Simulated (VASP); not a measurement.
# Band-edge properties of ZrSe2, part 8 of 10

Wanted: where the band edges of ZrSe2 lie, how heavy the carriers are and how strain moves the gap. The start is a cell from a database of measured crystal structures.

VASP 6.6.1, plane waves and PAW; the level of theory is named at each step.

So far, least gap on mesh and path (eV): step 3 (bands on a dense mesh, PBE) 0.299; step 5 (bands with spin-orbit coupling, PBE, spin-orbit coupling) 0.161; step 8 (bands on the mesh of the strain series, PBE) 0.296; step 10 (bands of the strained cell, strain hydrostatic -0.5 %, PBE) 0.231; step 12 (bands of the strained cell, strain hydrostatic 0.5 %, PBE) 0.355.

The database entry behind the starting cell differs from later determinations by our own check (c about 0.8 % long), so it need not match the best structure at ambient conditions.

## (16) Bands of the strained cell, strain along x 0.5 %

Level of this step: PBE; plane waves and PAW (Zr_sv, Se) (VASP).

Input file INCAR:

```
SYSTEM = ZrSe2
PREC = Accurate
ENCUT = 400
EDIFF = 1E-06
NELM = 100
ISMEAR = 0
SIGMA = 0.02
LREAL = .FALSE.
ALGO = Normal
GGA = PE
NBANDS = 25
LASPH = .TRUE.
LORBIT = 11
LWAVE = .FALSE.
LCHARG = .FALSE.
KPAR = 4
ISIF = 2
```

Input file POSCAR:

```
ZrSe2
1.0
    3.8169900000      0.0000000000      0.0000000000
   -1.9084950000      3.2891640000      0.0000000000
    0.0000000000      0.0000000000      6.1920000000
Zr Se
1 2
Direct
    0.0000000000      0.0000000000      0.0000000000
    0.3337170770      0.6674351540      0.2540628049
    0.6662829230      0.3325648460      0.7459371951
```

Input file KPOINTS:

```
Automatic mesh
0
Gamma
8 8 6
0 0 0
```

Input file KPOINTS_OPT:

```
Line mode
16
Line-mode
Reciprocal
  0.00000000   0.00000000   0.00000000 GAMMA
  0.66833755  -0.33416877   0.00000000 X

  0.66833755  -0.33416877   0.00000000 X
  0.50000000   0.00000000   0.00000000 S

  0.50000000   0.00000000   0.00000000 S
  0.50000000   0.00000000   0.50000000 R

  0.50000000   0.00000000   0.50000000 R
  0.66833755  -0.33416877   0.50000000 A

  0.66833755  -0.33416877   0.50000000 A
  0.00000000   0.00000000   0.50000000 Z

  0.00000000   0.00000000   0.50000000 Z
  0.00000000   0.00000000   0.00000000 GAMMA

  0.00000000   0.00000000   0.00000000 GAMMA
  0.00000000   0.50000000   0.00000000 Y

  0.00000000   0.50000000   0.00000000 Y
  0.33166245   0.33416877   0.00000000 X1

  0.33166245   0.33416877   0.00000000 X1
  0.33166245   0.33416877   0.50000000 A1

  0.33166245   0.33416877   0.50000000 A1
  0.00000000   0.50000000   0.50000000 T

  0.00000000   0.50000000   0.50000000 T
  0.00000000   0.50000000   0.00000000 Y

  0.00000000   0.00000000   0.50000000 Z
  0.00000000   0.50000000   0.50000000 T
```

Potentials, in the order of the species: Zr_sv and Se (PBE family, release 64).

Launch:

```bash
mpirun -np 4 vasp_std
```

The log of the run:

```text
[... set-up lines as in an earlier step ...]
 entering main loop
       N       E                     dE             d eps       ncg     rms          rms(c)
DAV:   1     0.131227244856E+03    0.13123E+03   -0.96291E+03  5716   0.712E+02
DAV:   2    -0.136101864877E+02   -0.14484E+03   -0.13983E+03  7028   0.199E+02
DAV:   3    -0.211028610432E+02   -0.74927E+01   -0.74197E+01  8920   0.395E+01
DAV:   4    -0.212369947122E+02   -0.13413E+00   -0.13397E+00  7352   0.466E+00
[...]
DAV:  11    -0.195735839993E+02    0.11361E-04   -0.35918E-05  7056   0.294E-02    0.248E-02
DAV:  12    -0.195736014187E+02   -0.17419E-04   -0.21812E-05  6151   0.224E-02    0.828E-03
DAV:  13    -0.195736023835E+02   -0.96484E-06   -0.13056E-06  6845   0.505E-03
   1 F= -.19573602E+02 E0= -.19573602E+02  d E =-.231197E-16
 Start KPOINTS_OPT (optional k-point list driver)
k-point batch [1-114\192]
       N       E                     dE             ncg
DAV:   1    -0.105698435169E+05   -0.67869E+05     5780
DAV:   2    -0.266394187200E+05   -0.16070E+05     7066
DAV:   3    -0.274549705057E+05   -0.81555E+03     8839
DAV:   4    -0.274725899099E+05   -0.17619E+02     7450
DAV:   5    -0.274728246852E+05   -0.23478E+00     7736
DAV:   6    -0.274728286708E+05   -0.39856E-02     7746
DAV:   7    -0.274728287642E+05   -0.93405E-04     7030
DAV:   8    -0.274728287672E+05   -0.30377E-05     5160
DAV:   9    -0.274728287674E+05   -0.18839E-06     4719
k-point batch [115-192\192]
       N       E                     dE             ncg
DAV:   1     0.910682590177E+03   -0.60122E+05     3964
DAV:   2    -0.992444689908E+04   -0.10835E+05     4846
DAV:   3    -0.104681437731E+05   -0.54370E+03     5988
DAV:   4    -0.104803210696E+05   -0.12177E+02     5116
DAV:   5    -0.104804622546E+05   -0.14118E+00     5319
DAV:   6    -0.104804646936E+05   -0.24389E-02     5192
DAV:   7    -0.104804647476E+05   -0.54045E-04     4559
DAV:   8    -0.104804647497E+05   -0.20833E-05     3416
DAV:   9    -0.104804647499E+05   -0.15544E-06     3062
```

Wall time 49 s (4 MPI ranks of Intel Xeon 6975P-C (Granite Rapids), shared host); peak memory 1.3 GiB.

Parts of OUTCAR (step 16):

```text
  Total       -0.0932631      0.1048949      0.6517919      0.0000000      0.0054327      0.0000000
  in kB       -1.9221299      2.1618586     13.4332801      0.0000000      0.1119659      0.0000000
  external PRESSURE =       4.5576696 kB  Pullay stress =       0.0000000 kB

 POSITION                                       TOTAL-FORCE (eV/Angst)
 -----------------------------------------------------------------------------------
      0.00000      0.00000      0.00000        -0.000000      0.000000      0.000000
     -0.00000      2.19530      1.57316         0.000000      0.000140     -0.000153
      1.90850      1.09386      4.61884        -0.000000     -0.000140      0.000153
 -----------------------------------------------------------------------------------
    total drift:                                0.000000     -0.000000      0.000000

  FREE ENERGIE OF THE ION-ELECTRON SYSTEM (eV)
  ---------------------------------------------------
  free  energy   TOTEN  =       -19.5736023835 eV

  energy  without entropy=      -19.5736023835  energy(sigma->0) =      -19.57360238

[... 2 parts as in an earlier step ...]

[... 1 further part left out ...]
[key lines of the parts left out:]
E-fermi :   4.4381
```

Electronic bands along the path, in eV, zero at the valence-band top; v1 is the highest filled band, c1 the lowest empty one:

| point | v4 | v3 | v2 | v1 | c1 | c2 | c3 | c4 |
| --- | --- | --- | --- | --- | --- | --- | --- | --- |
| Γ | -2.65 | -0.09 | -0.06 | 0.00 | 1.01 | 1.04 | 1.48 | 4.16 |
| X | -3.53 | -2.34 | -2.31 | -1.76 | 1.69 | 2.52 | 2.54 | 3.95 |
| S | -2.68 | -2.45 | -2.19 | -1.37 | 0.50 | 2.46 | 2.81 | 4.70 |
| R | -2.64 | -2.53 | -1.03 | -0.99 | 0.31 | 2.46 | 2.80 | 4.33 |
| A | -3.33 | -2.41 | -2.02 | -2.01 | 1.75 | 2.11 | 2.13 | 4.77 |
| Z | -2.60 | -2.12 | -0.27 | -0.24 | 0.98 | 1.02 | 1.86 | 4.57 |
| Γ | -2.65 | -0.09 | -0.06 | 0.00 | 1.01 | 1.04 | 1.48 | 4.16 |
| Y | -2.69 | -2.49 | -2.17 | -1.40 | 0.50 | 2.48 | 2.82 | 4.72 |
| X1 | -3.53 | -2.34 | -2.31 | -1.76 | 1.69 | 2.52 | 2.54 | 3.95 |
| A1 | -3.33 | -2.41 | -2.02 | -2.01 | 1.75 | 2.11 | 2.13 | 4.77 |
| T | -2.68 | -2.54 | -1.06 | -0.99 | 0.32 | 2.47 | 2.81 | 4.32 |
| Y | -2.69 | -2.49 | -2.17 | -1.40 | 0.50 | 2.48 | 2.82 | 4.72 |
| jump to Z | -2.60 | -2.12 | -0.27 | -0.24 | 0.98 | 1.02 | 1.86 | 4.57 |
| T | -2.68 | -2.54 | -1.06 | -0.99 | 0.32 | 2.47 | 2.81 | 4.32 |

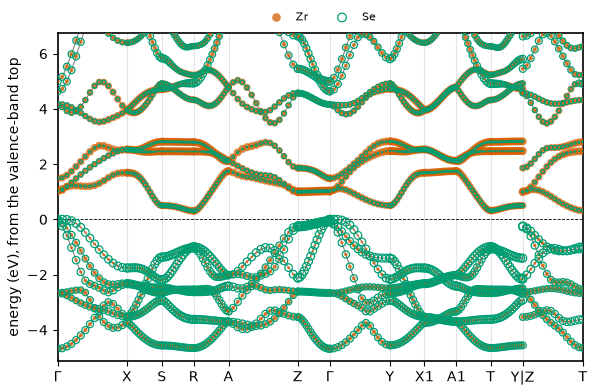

Electronic bands along the path; dots are coloured as in the legend, and their area grows with the weight.

For the least gap on mesh and path, step 8 gave 0.296 eV; this run, with strain along x 0.5 %, gives 0.306 eV.

## (17) Strained cell, atoms relaxed

Edit INCAR of step 16 so:

```diff
@@ -10,3 +10,3 @@
 GGA = PE
-NBANDS = 25
+NBANDS = 18
 LASPH = .TRUE.
@@ -16,2 +16,5 @@
 KPAR = 4
+IBRION = 2
+NSW = 30
 ISIF = 2
+EDIFFG = -0.003
```

Input file POSCAR:

```
ZrSe2
1.0
    3.7980000000      0.0000000000      0.0000000000
   -1.8990000000      3.2727181800      0.0000000000
    0.0000000000      0.0000000000      6.1920000000
Zr Se
1 2
Direct
    0.0000000000      0.0000000000      0.0000000000
    0.3333330000      0.6666670000      0.2546983659
    0.6666670000      0.3333330000      0.7453016341
```

KPOINTS is that of step 16.

Launch:

```bash
mpirun -np 4 vasp_std
```

The log of the run:

```text
[... set-up lines as in an earlier step ...]
 entering main loop
       N       E                     dE             d eps       ncg     rms          rms(c)
DAV:   1     0.141585094103E+03    0.14159E+03   -0.10138E+04  4104   0.993E+02
DAV:   2    -0.131642822968E+02   -0.15475E+03   -0.15185E+03  5366   0.252E+02
DAV:   3    -0.210406233920E+02   -0.78763E+01   -0.78412E+01  6734   0.519E+01
DAV:   4    -0.211940906498E+02   -0.15347E+00   -0.15330E+00  5792   0.648E+00
[...]
DAV:  12    -0.195713447802E+02   -0.11024E-04   -0.24760E-05  4546   0.301E-02    0.878E-03
DAV:  13    -0.195713459475E+02   -0.11673E-05   -0.15567E-06  4854   0.710E-03    0.271E-03
DAV:  14    -0.195713460039E+02   -0.56346E-07   -0.53199E-07  2902   0.387E-03
   1 F= -.19571346E+02 E0= -.19571346E+02  d E =-.195713E+02
[... from here on, the cycles between the ionic steps are left out ...]
   2 F= -.19571516E+02 E0= -.19571516E+02  d E =-.170430E-03
   3 F= -.19571579E+02 E0= -.19571579E+02  d E =-.233038E-03
   4 F= -.19571579E+02 E0= -.19571579E+02  d E =-.232977E-03
   5 F= -.19571583E+02 E0= -.19571583E+02  d E =-.378781E-05
   6 F= -.19571585E+02 E0= -.19571585E+02  d E =-.650177E-05
[...]
reached required accuracy - stopping structural energy minimisation
```

Wall time 48 s (4 MPI ranks); peak memory 0.96 GiB; 2.5 min of CPU time.

Parts of OUTCAR (step 17):

```text
  Total        0.2072781      0.4147643      0.6855053      0.0000000      0.0092884      0.0000000
  in kB        4.3148870      8.6341078     14.2700955      0.0000000      0.1933567      0.0000000
  external PRESSURE =       9.0730301 kB  Pullay stress =       0.0000000 kB

 POSITION                                       TOTAL-FORCE (eV/Angst)
 -----------------------------------------------------------------------------------
      0.00000      0.00000      0.00000         0.000000      0.000000      0.000000
     -0.00000      2.18440      1.58144        -0.000000      0.000376      0.000570
      1.89900      1.08832      4.61056         0.000000     -0.000376     -0.000570
 -----------------------------------------------------------------------------------
    total drift:                                0.000000     -0.000000      0.000000

  FREE ENERGIE OF THE ION-ELECTRON SYSTEM (eV)
  ---------------------------------------------------
  free  energy   TOTEN  =       -19.5715854824 eV

  energy  without entropy=      -19.5715854824  energy(sigma->0) =      -19.57158548

[... 2 parts as in an earlier step ...]

[... 2 further parts left out ...]
[key lines of the parts left out:]
E-fermi :   4.4621
```

## (18) Bands of the strained cell

Edit INCAR of step 17 so:

```diff
@@ -10,3 +10,3 @@
 GGA = PE
-NBANDS = 18
+NBANDS = 25
 LASPH = .TRUE.
@@ -16,5 +16,2 @@
 KPAR = 4
-IBRION = 2
-NSW = 30
 ISIF = 2
-EDIFFG = -0.003
```

Input file POSCAR:

```
ZrSe2
1.0
    3.7980000000      0.0000000000      0.0000000000
   -1.8990000000      3.2727181800      0.0000000000
    0.0000000000      0.0000000000      6.1920000000
Zr Se
1 2
Direct
    0.0000000000      0.0000000000      0.0000000000
    0.3337280955      0.6674571910      0.2554008112
    0.6662719045      0.3325428090      0.7445991888
```

KPOINTS is that of step 17.

Input file KPOINTS_OPT:

```
Line mode
16
Line-mode
Reciprocal
  0.00000000   0.00000000   0.00000000 GAMMA
  0.66834597  -0.33417298   0.00000000 X

  0.66834597  -0.33417298   0.00000000 X
  0.50000000   0.00000000   0.00000000 S

  0.50000000   0.00000000   0.00000000 S
  0.50000000   0.00000000   0.50000000 R

  0.50000000   0.00000000   0.50000000 R
  0.66834597  -0.33417298   0.50000000 A

  0.66834597  -0.33417298   0.50000000 A
  0.00000000   0.00000000   0.50000000 Z

  0.00000000   0.00000000   0.50000000 Z
  0.00000000   0.00000000   0.00000000 GAMMA

  0.00000000   0.00000000   0.00000000 GAMMA
  0.00000000   0.50000000   0.00000000 Y

  0.00000000   0.50000000   0.00000000 Y
  0.33165403   0.33417298   0.00000000 X1

  0.33165403   0.33417298   0.00000000 X1
  0.33165403   0.33417298   0.50000000 A1

  0.33165403   0.33417298   0.50000000 A1
  0.00000000   0.50000000   0.50000000 T

  0.00000000   0.50000000   0.50000000 T
  0.00000000   0.50000000   0.00000000 Y

  0.00000000   0.00000000   0.50000000 Z
  0.00000000   0.50000000   0.50000000 T
```

Launch:

```bash
mpirun -np 4 vasp_std
```

The log of the run:

```text
[... set-up lines as in an earlier step ...]
 entering main loop
       N       E                     dE             d eps       ncg     rms          rms(c)
DAV:   1     0.129377026506E+03    0.12938E+03   -0.97541E+03  5724   0.717E+02
DAV:   2    -0.137513386152E+02   -0.14313E+03   -0.13797E+03  7035   0.197E+02
DAV:   3    -0.210502287364E+02   -0.72989E+01   -0.72262E+01  8808   0.391E+01
DAV:   5    -0.212020078813E+02   -0.20023E-02   -0.20022E-02  7866   0.498E-01    0.129E+01
[...]
DAV:  11    -0.195715665251E+02    0.13074E-04   -0.42542E-05  6973   0.316E-02    0.249E-02
DAV:  12    -0.195715844233E+02   -0.17898E-04   -0.22316E-05  6123   0.229E-02    0.769E-03
DAV:  13    -0.195715852798E+02   -0.85647E-06   -0.11043E-06  6894   0.468E-03
   1 F= -.19571585E+02 E0= -.19571585E+02  d E =-.205601E-21
 Start KPOINTS_OPT (optional k-point list driver)
k-point batch [1-114\192]
       N       E                     dE             ncg
DAV:   1    -0.100526794334E+05   -0.66508E+05     5740
DAV:   2    -0.263696308633E+05   -0.16317E+05     7083
DAV:   3    -0.271970779558E+05   -0.82745E+03     8733
DAV:   4    -0.272144984471E+05   -0.17420E+02     7546
DAV:   5    -0.272146959061E+05   -0.19746E+00     7766
DAV:   6    -0.272146990404E+05   -0.31343E-02     7657
DAV:   7    -0.272146990865E+05   -0.46039E-04     6710
DAV:   8    -0.272146990877E+05   -0.12368E-05     5193
DAV:   9    -0.272146990878E+05   -0.14127E-06     4796
k-point batch [115-192\192]
       N       E                     dE             ncg
DAV:   1     0.156715475425E+04   -0.58704E+05     3924
DAV:   2    -0.939054138990E+04   -0.10958E+05     4800
DAV:   3    -0.994449354193E+04   -0.55395E+03     6217
DAV:   4    -0.995695525336E+04   -0.12462E+02     4916
DAV:   5    -0.995709546868E+04   -0.14022E+00     5367
DAV:   6    -0.995709757715E+04   -0.21085E-02     5078
DAV:   7    -0.995709762071E+04   -0.43558E-04     4692
DAV:   8    -0.995709762228E+04   -0.15672E-05     3340
DAV:   9    -0.995709762240E+04   -0.11945E-06     3006
```

Elapsed: 51 s, on 4 MPI ranks; peak memory 1.3 GiB.

From OUTCAR (step 18):

```text
  Total        0.2110021      0.4124341      0.6859840      0.0000000      0.0057652      0.0000000
  in kB        4.3924099      8.5856002     14.2800615      0.0000000      0.1200137      0.0000000
  external PRESSURE =       9.0860239 kB  Pullay stress =       0.0000000 kB

 POSITION                                       TOTAL-FORCE (eV/Angst)
 -----------------------------------------------------------------------------------
      0.00000      0.00000      0.00000        -0.000000      0.000000      0.000000
     -0.00000      2.18440      1.58144        -0.000000      0.000105      0.000403
      1.89900      1.08832      4.61056         0.000000     -0.000105     -0.000403
 -----------------------------------------------------------------------------------
    total drift:                                0.000000     -0.000000     -0.000000

  FREE ENERGIE OF THE ION-ELECTRON SYSTEM (eV)
  ---------------------------------------------------
  free  energy   TOTEN  =       -19.5715852798 eV

  energy  without entropy=      -19.5715852798  energy(sigma->0) =      -19.57158528

[... 2 parts as in an earlier step ...]

[... 1 further part left out ...]
[key lines of the parts left out:]
E-fermi :   4.4749
```

The run ends at a pressure of 0.91 GPa, with forces up to 4.2e-4 eV/Å.

## (19) Strained cell, atoms relaxed

Edit INCAR of step 18 so:

```diff
@@ -10,3 +10,3 @@
 GGA = PE
-NBANDS = 25
+NBANDS = 18
 LASPH = .TRUE.
@@ -16,2 +16,5 @@
 KPAR = 4
+IBRION = 2
+NSW = 30
 ISIF = 2
+EDIFFG = -0.003
```

Input file POSCAR:

```
ZrSe2
1.0
    3.7980000000      0.0000000000      0.0000000000
   -1.8990000000      3.3056098200      0.0000000000
    0.0000000000      0.0000000000      6.1920000000
Zr Se
1 2
Direct
    0.0000000000      0.0000000000      0.0000000000
    0.3333330000      0.6666670000      0.2546983659
    0.6666670000      0.3333330000      0.7453016341
```

KPOINTS is that of step 18.

Launch:

```bash
mpirun -np 4 vasp_std
```

The log of the run:

```text
[... set-up lines as in an earlier step ...]
 entering main loop
       N       E                     dE             d eps       ncg     rms          rms(c)
DAV:   1     0.144182300365E+03    0.14418E+03   -0.10119E+04  4112   0.991E+02
DAV:   2    -0.131480706353E+02   -0.15733E+03   -0.15436E+03  5404   0.254E+02
DAV:   3    -0.210737789171E+02   -0.79257E+01   -0.78922E+01  6834   0.523E+01
DAV:   4    -0.212395472031E+02   -0.16577E+00   -0.16555E+00  5820   0.637E+00
[...]
DAV:  12    -0.195734023600E+02   -0.10460E-04   -0.24422E-05  4534   0.296E-02    0.910E-03
DAV:  13    -0.195734035634E+02   -0.12034E-05   -0.16802E-06  4902   0.739E-03    0.264E-03
DAV:  14    -0.195734036066E+02   -0.43165E-07   -0.47876E-07  2858   0.367E-03
   1 F= -.19573404E+02 E0= -.19573404E+02  d E =-.195734E+02
[...]
2 F= -.19573536E+02 E0= -.19573536E+02  d E =-.132117E-03
[...]
3 F= -.19573591E+02 E0= -.19573591E+02  d E =-.187612E-03
[...]
4 F= -.19573596E+02 E0= -.19573596E+02  d E =-.470701E-05
[...]
5 F= -.19573598E+02 E0= -.19573598E+02  d E =-.724750E-05
[...]
reached required accuracy - stopping structural energy minimisation
```

It took 42 s on 4 MPI ranks; peak memory 0.96 GiB; 2.2 min of CPU time.

Parts of OUTCAR (step 19):

```text
  Total        0.1081628     -0.0975842      0.6505541      0.0000000     -0.0085991      0.0000000
  in kB        2.2292099     -2.0111868     13.4077694      0.0000000     -0.1772249      0.0000000
  external PRESSURE =       4.5419308 kB  Pullay stress =       0.0000000 kB

 POSITION                                       TOTAL-FORCE (eV/Angst)
 -----------------------------------------------------------------------------------
      0.00000      0.00000      0.00000         0.000000      0.000000      0.000000
     -0.00000      2.20122      1.57316         0.000000     -0.000298      0.000059
      1.89900      1.10439      4.61884        -0.000000      0.000298     -0.000059
 -----------------------------------------------------------------------------------
    total drift:                               -0.000000     -0.000000     -0.000000

  FREE ENERGIE OF THE ION-ELECTRON SYSTEM (eV)
  ---------------------------------------------------
  free  energy   TOTEN  =       -19.5735984658 eV

  energy  without entropy=      -19.5735984658  energy(sigma->0) =      -19.57359847

[... 2 parts as in an earlier step ...]

[... 2 further parts left out ...]
[key lines of the parts left out:]
E-fermi :   4.4357
```

(Continued in part 9 of 10.)

[Lines on the potential files, build, host, timing and source positions are cut from VASP's logs without a mark.]

[Logs are printed without paths, hosts, clocks, repeated set-up lines and the standing remarks that a program may print on its own settings, such as how far it seeks lower states.]

[Hosts, paths, dates, database ids (printed as entryN), source tags and the programs' standing remarks are cut or masked in the printed files.]

[In band tables of VASP the shares of atoms and orbitals are scaled to a sum of 1 inside the atoms' spheres.]
